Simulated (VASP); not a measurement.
# Atomic motion in the optical modes of TiS₂

TiS₂ in the trigonal space group P3̄m1, a = 3.348 Å and c = 5.632 Å. Drawn are three of the zone-centre modes. The arrows give direction and relative size of each atom's displacement. Modes computed with PBEsol in VASP (14 × 14 × 8 k-points), at the computed lattice constants.

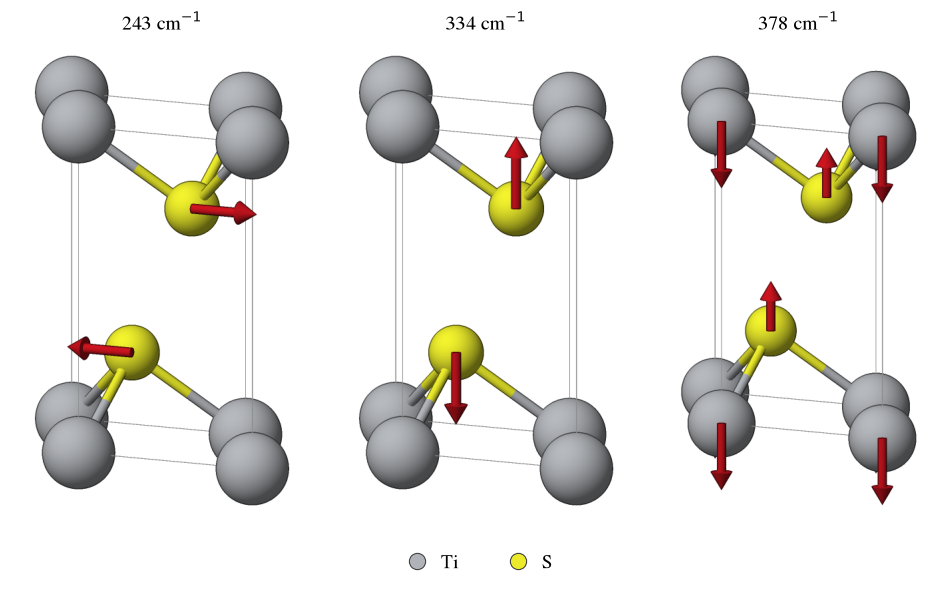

- The mode at 243 cm⁻¹ is twofold, so the motion can also point elsewhere; in it only S atoms move.
- The mode at 334 cm⁻¹: the Ti atom stays at rest and the S atoms move.
- The mode at 378 cm⁻¹: Ti has 57 % of the kinetic energy.

Its layers are held together partly by dispersion forces, which PBEsol leaves out, so spacings and soft modes between them are uncertain.

Measured cost: 20 min on 4 MPI ranks of AMD EPYC 7R43 (Zen 3), shared host (VASP, DFPT phonons, PBEsol, TiS2, 3 atoms, k-mesh 14×14×8, cutoff 500 eV).
